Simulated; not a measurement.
# The crystal structure of BaFeO₃

BaFeO₃ (space group Pm3̄m, No. 221); a = 3.953 Å. Cell and atoms were relaxed with PBE.

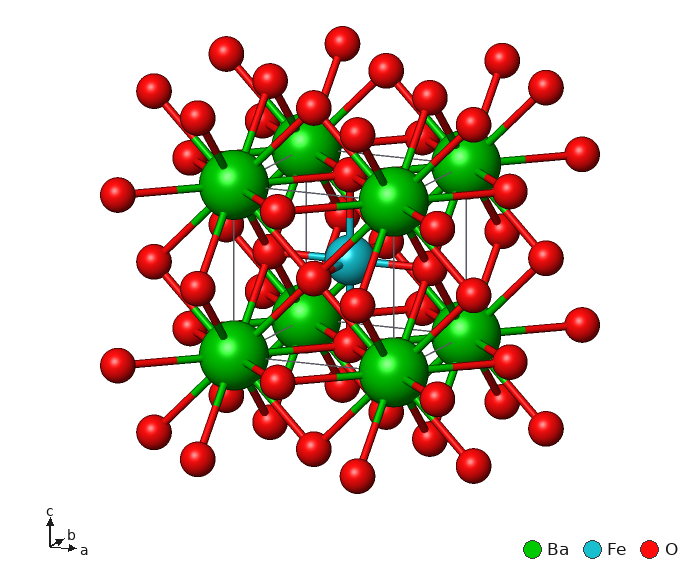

The frame is the conventional cell. Atoms beyond the cell are drawn where they complete the neighbours of those inside.

Each Ba has twelve O neighbours, 2.80 Å away, at the corners of a regular cuboctahedron. Each Fe has six O neighbours, 1.98 Å away, at the corners of a regular octahedron. The BaO₁₂ cuboctahedra share faces and corners with one another. The FeO₆ octahedra share corners with one another. Each O is bound to four Ba and two Fe. The bonds link all atoms into one three-dimensional net.

With 1 formula unit in a cell of 61.8 Å³ the density is 6.48 g/cm³.

Run time: 5.6 s on 8 threads of Arm Neoverse V2, shared host (cell relaxation, PBE, spin-polarised, BaFeO3, 5 atoms, k-mesh 8×8×8, cutoff 420 eV).
